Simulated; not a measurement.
# Relaxation around Ca on the Ge site in CaGe₂O₅

Ca on the Ge site in CaGe₂O₅, a crystal with space group C2/c: charge state −1, in a supercell of 64 atoms whose total spin moment was set to 1 μB. The atoms were relaxed with PBEsol.

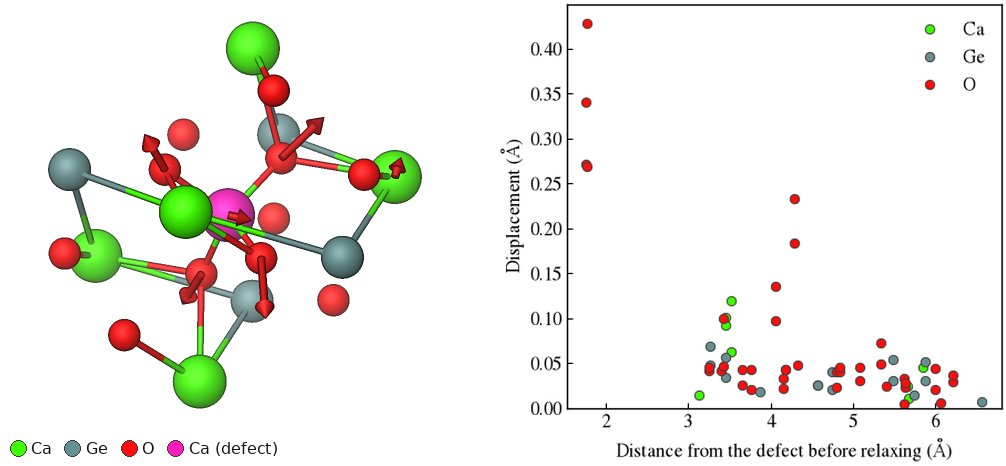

Left: the surroundings of the defect before relaxing, with arrows 4 times as long as the displacements. Right: how far each other atom moves.

The nearest neighbours of the Ca atom are four O. Their distance from it grows from 1.76 to 2.08 Å on average. They don't all do so alike: afterwards they lie between 2.05 and 2.11 Å away. Ca itself leaves the site's centre by 0.13 Å. The largest displacement of another atom is 0.43 Å; beyond 3.7 Å, half the shortest distance between a defect and its periodic image, no atom moves by more than 0.24 Å.

Run time: 3.9 min on 4 threads of Arm Neoverse V2, shared host (relaxation of atoms, PBEsol, spin-polarised, Ca9Ge15O40, 64 atoms, charge -1, k-mesh 1×1×1, cutoff 420 eV).
